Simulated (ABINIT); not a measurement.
## Phonons q calculation, with input and output: P (part 1 of 2)

The run: phonons q calculation of P (2 atoms in the cell). Method and program: Kohn-Sham DFT of a periodic cell, PBEsol, PseudoDojo NC SR PBEsol v0.4.1 standard, no spin polarisation (ABINIT 10.8.3).

The structure derives from a Materials Project entry.

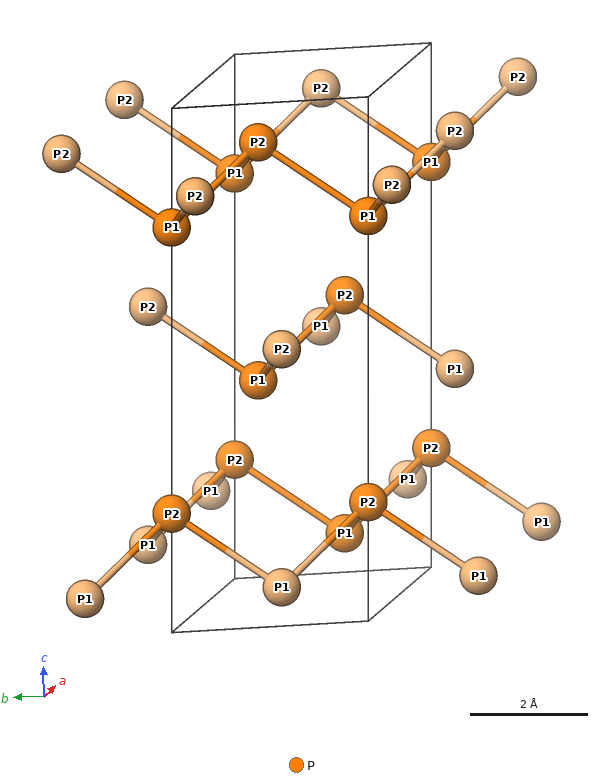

*The structure as given in the input (ball-and-stick view of the cell 3 times as large as that of the calculation, set on its symmetry axes, seen at an oblique angle; neighbours outside the cell are drawn fainter; atoms are numbered from 1 in the order of the input).*

Near neighbours in the crystal (not all of them lie inside the picture): P has 3 P at 2.29 Å.

**Results in brief**

| quantity | value |
| --- | --- |
| outcome | converged |
| space group (tolerance 0.01 Å) | R-3m (166) |
| electrons treated | 10 |
| free energy | −376.7143 eV |
| Fermi energy of the self-consistent step | 8.336 eV |
| gap on the k-point mesh | none (metallic) |
| pressure | −1.60 GPa |
| largest force (length of the vector) | 0.239 eV/Å |
| hardware | 1 thread of Intel Xeon (Sapphire Rapids), 32 GiB of memory available, shared host |

**Remarks**

Further notes kept with the run: chneut/=0 not allowed with q/=0 => chneut reset to 0 locally; asr/=0 not allowed with q/=0 => asr reset to 0 locally. Points of doubt noted for this run: atoms not at rest; cutoff too low for stress; k mesh coarse for metal response.

**Input file**
```
# Datasets
ndtset 2

# Pseudopotentials
pp_dirpath "./"
pseudos "P.upf"

# Structure
acell 3.7102201415 3.7102201415 3.7102201414 Angstrom
rprim
     0.4651274351     0.2685414499     0.8435294653
    -0.4651274351     0.2685414499     0.8435294653
     0.0000000000    -0.5370828997     0.8435294653
ntypat 1
znucl 15
natom 2
typat 1 1
xred
   0.7729197500   0.7729197500   0.7729197500
   0.2270802500   0.2270802500   0.2270802500

# Plane-wave basis
ecut 18.0

# k points
ngkpt 8 8 8
nshiftk 1
shiftk 0.0 0.0 0.0

# Exchange and correlation
ixc -116133

# Bands and occupations
nband 13
occopt 3
tsmear 0.05 eV

# SCF cycle
nstep 80

# Output
prteig 0
prtebands 0
prtwf 0
prtden 0
prtpot 0

# Dataset 1: ground state
kptopt1 1
tolvrs1 1.0e-15
prtwf1 1
tolwfr1 1.0e-14
nbdbuf1 4
nline1 6

# Dataset 2: atomic displacements at q = 0.5 0.0 0.0
rfphon2 1
rfatpol2 1 2
rfdir2 1 1 1
getwfk2 1
kptopt2 3
nqpt2 1
qpt2 1/2 0.0 0.0
tolvrs2 1.0e-10
```

Launched with:
```bash
abinit run.abi > log 2>&1
```

**Output**
```
.Version 10.8.3 of ABINIT
 DATASET    1 : space group R-3 m (#166); Bravais hR (rhombohedral)
================================================================================
 Values of the parameters that define the memory need for DATASET  1.
     intxc =       0    ionmov =       0      iscf =       7    lmnmax =       6
     lnmax =       6     mgfft =      30  mpssoang =       3    mqgrid =    3001
     natom =       2  nloc_mem =       1    nspden =       1   nspinor =       1
    nsppol =       1      nsym =      12    n1xccc =    2501    ntypat =       1
    occopt =       3   xclevel =       2
       mpw =         806          nfft =       27000          nkpt =          65
================================================================================
================================================================================

 DATASET    2 : space group R-3 m (#166); Bravais hR (rhombohedral)
================================================================================
 Values of the parameters that define the memory need for DATASET  2 (RF).
     intxc =       0      iscf =       7    lmnmax =       6     lnmax =       6
     mgfft =      30  mpssoang =       3    mqgrid =    3001     natom =       2
  nloc_mem =       1    nspden =       1   nspinor =       1    nsppol =       1
      nsym =      12    n1xccc =    2501    ntypat =       1    occopt =       3
   xclevel =       2
      nfft =       27000          nkpt =         512
================================================================================
================================================================================

--------------------------------------------------------------------------------
------------- Echo of variables that govern the present computation ------------
--------------------------------------------------------------------------------
 -outvars: echo values of preprocessed input variables --------
            acell      7.0112999343E+00  7.0112999343E+00  7.0112999341E+00 Bohr
              amu      3.09737620E+01
             ecut      1.80000000E+01 Hartree
           getwfk1          0
           getwfk2          1
                       outvar_i_n : Printing only first  50 k-points.
              ixc     -116133
           jdtset        1    2
                       outvar_i_n : Printing only first  50 k-points.
           kptopt1          1
           kptopt2          3
         kptrlatt        8    0    0      0    8    0      0    0    8
          kptrlen      5.21783673E+01
            natom           2
            nband1         13
            nband2         13
           nbdbuf1          4
           nbdbuf2          2
           ndtset           2
            ngfft          30      30      30
             nkpt1         65
             nkpt2        512
            nline1          6
            nline2          4
             nqpt1          0
             nqpt2          1
            nstep          80
             nsym          12
           ntypat           1
                       prtocc : prtvol=0, do not print more k-points.
                       prtocc : prtvol=0, do not print more k-points.
           occopt           3
        optdriver1          0
        optdriver2          1
           prtden           0
        prtebands           0
           prteig           0
            prtwf1          1
            prtwf2          0
              qpt1     0.00000000E+00  0.00000000E+00  0.00000000E+00
              qpt2     5.00000000E-01  0.00000000E+00  0.00000000E+00
           rfphon1          0
           rfphon2          1
            rprim      4.6512743510E-01  2.6854144990E-01  8.4352946530E-01
                      -4.6512743510E-01  2.6854144990E-01  8.4352946530E-01
                       0.0000000000E+00 -5.3708289970E-01  8.4352946530E-01
          spgroup         166
           tolvrs1     1.00000000E-15
           tolvrs2     1.00000000E-10
           tolwfr1     1.00000000E-14
           tolwfr2     0.00000000E+00
           tsmear      1.83746611E-03 Hartree
            typat      1  1
                       outvars : Printing only first  50 k-points.
           xangst     -3.0719389863E-16  3.2828250166E-10  7.2569744775E+00
                      -1.9010287082E-18  9.6447869213E-11  2.1320655587E+00
            xcart     -5.8051233596E-16  6.2036402007E-10  1.3713694265E+01
                      -3.5924236161E-18  1.8226005824E-10  4.0290199884E+00
             xred      7.7291975000E-01  7.7291975000E-01  7.7291975000E-01
                       2.2708025000E-01  2.2708025000E-01  2.2708025000E-01
            znucl       15.00000

================================================================================

 chkinp: Checking input parameters for consistency, jdtset=   1.

 chkinp: Checking input parameters for consistency, jdtset=   2.

================================================================================
== DATASET  1 ==================================================================

--- !DatasetInfo
iteration_state: {dtset: 1, }
dimensions: {natom: 2, nkpt: 65, mband: 13, nsppol: 1, nspinor: 1, nspden: 1, mpw: 806, }
cutoff_energies: {ecut:  18.0, pawecutdg:  -1.0, }
electrons: {nelect:   1.00000000E+01, charge:   0.00000000E+00, occopt:   3.00000000E+00, tsmear:   1.83746611E-03, }
meta: {optdriver: 0, ionmov: 0, optcell: 0, iscf: 7, paral_kgb: 0, }
...

 Real(R)+Recip(G) space primitive vectors, cartesian coordinates (Bohr,Bohr^-1):
 R(1)=  3.2611480  1.8828247  5.9142381  G(1)=  0.1533202  0.0885195  0.0563612
 R(2)= -3.2611480  1.8828247  5.9142381  G(2)= -0.1533202  0.0885195  0.0563612
 R(3)=  0.0000000 -3.7656493  5.9142381  G(3)=  0.0000000 -0.1770390  0.0563612
 Unit cell volume ucvol=  2.1788655E+02 bohr^3
 Angles (23,13,12)=  5.54369395E+01  5.54369395E+01  5.54369395E+01 degrees

 getcut: wavevector=  0.0000  0.0000  0.0000  ngfft=  30  30  30
         ecut(hartree)=     18.000   => boxcut(ratio)=   2.24297

 getcut : COMMENT -
  Note that boxcut > 2.2 ; recall that boxcut=Gcut(box)/Gcut(sphere) = 2
  is sufficient for exact treatment of convolution.
  Such a large boxcut is a waste : you could raise ecut
  e.g. ecut=   22.639081 Hartrees makes boxcut=2

--- Pseudopotential description ------------------------------------------------
- pspini: atom type   1  psp file is ./P.upf
  15.00000   5.00000  180301                  znucl, zion, pspdat
12 -116133 2 -1 1298                          pspcod,pspxc,lmax,lloc,mmax
     nproj     2     2     2

   1.46244183E+02                                ecore*ucvol(ha*bohr**3)
--------------------------------------------------------------------------------

================================================================================

--- !BeginCycle
iteration_state: {dtset: 1, }
solver: {iscf: 7, nstep: 80, nline: 6, wfoptalg: 0, }
tolerances: {tolwfr: 1.00E-14, tolvrs: 1.00E-15, }
...

     iter   Etot(hartree)      deltaE(h)  residm     vres2
 ETOT  1  -13.837729899515    -1.384E+01 1.107E-02 9.380E-01
 ETOT  2  -13.843993776917    -6.264E-03 4.474E-08 1.007E-02
 ETOT  3  -13.843995768356    -1.991E-06 9.010E-08 1.628E-04
 ETOT  4  -13.843995790979    -2.262E-08 1.630E-09 6.017E-06
 ETOT  5  -13.843995791775    -7.964E-10 7.379E-11 1.733E-07
 ETOT  6  -13.843995791805    -2.946E-11 3.140E-12 2.337E-09
 ETOT  7  -13.843995791805    -4.086E-13 1.621E-14 6.102E-11
 ETOT  8  -13.843995791805     9.592E-14 6.815E-15 8.234E-13
 ETOT  9  -13.843995791805    -7.283E-14 6.749E-15 5.329E-15
 ETOT 10  -13.843995791805     3.375E-14 6.765E-15 5.064E-17

 At SCF step   10  max residual=  6.76E-15 < tolwfr=  1.00E-14 AND vres2   =  5.06E-17 < tolvrs=  1.00E-15 =>converged.

 Cartesian components of stress tensor (hartree/bohr^3)
  sigma(1 1)=  4.06283028E-05  sigma(3 2)= -2.30422303E-13
  sigma(2 2)=  4.06283028E-05  sigma(3 1)=  0.00000000E+00
  sigma(3 3)=  8.15129979E-05  sigma(2 1)=  0.00000000E+00

--- !ResultsGS
iteration_state: {dtset: 1, }
comment   : Summary of ground state results
lattice_vectors:
- [  3.2611480,   1.8828247,   5.9142381, ]
- [ -3.2611480,   1.8828247,   5.9142381, ]
- [  0.0000000,  -3.7656493,   5.9142381, ]
lattice_lengths: [   7.01130,    7.01130,    7.01130, ]
lattice_angles: [ 55.437,  55.437,  55.437, ] # degrees, (23, 13, 12)
lattice_volume:   2.1788655E+02
convergence: {deltae:  3.375E-14, res2:  5.064E-17, residm:  6.765E-15, diffor: null, }
etotal    :  -1.38439958E+01
entropy   :   0.00000000E+00
fermie    :   3.06325787E-01
cartesian_stress_tensor: # hartree/bohr^3
- [  4.06283028E-05,   0.00000000E+00,   0.00000000E+00, ]
- [  0.00000000E+00,   4.06283028E-05,  -2.30422303E-13, ]
- [  0.00000000E+00,  -2.30422303E-13,   8.15129979E-05, ]
pressure_GPa:  -1.5963E+00
xred      :
- [  7.7292E-01,   7.7292E-01,   7.7292E-01,  P]
- [  2.2708E-01,   2.2708E-01,   2.2708E-01,  P]
cartesian_forces: # hartree/bohr
- [  2.53137358E-19,   1.31218514E-13,  -4.64971716E-03, ]
- [ -2.53137358E-19,  -1.31218514E-13,   4.64971716E-03, ]
force_length_stats: {min:   4.64971716E-03, max:   4.64971716E-03, mean:   4.64971716E-03, }
...

 Integrated electronic density in atomic spheres:
 ------------------------------------------------
 Atom  Sphere_radius  Integrated_density
    1        2.00000          2.73523839
    2        2.00000          2.73523839
================================================================================

 ----iterations are completed or convergence reached----

 Mean square residual over all n,k,spin=   14.985E-16; max=  67.648E-16
 reduced coordinates (array xred) for    2 atoms
       0.772919750000      0.772919750000      0.772919750000
       0.227080250000      0.227080250000      0.227080250000
 rms dE/dt=  2.7500E-02; max dE/dt=  2.7500E-02; dE/dt below (all hartree)
    1       0.027499534331      0.027499534331      0.027499534331
    2      -0.027499534331     -0.027499534331     -0.027499534331

 cartesian coordinates (angstrom) at end:
    1     -0.00000000000000     0.00000000032828     7.25697447754288
    2     -0.00000000000000     0.00000000009645     2.13206555868712
```
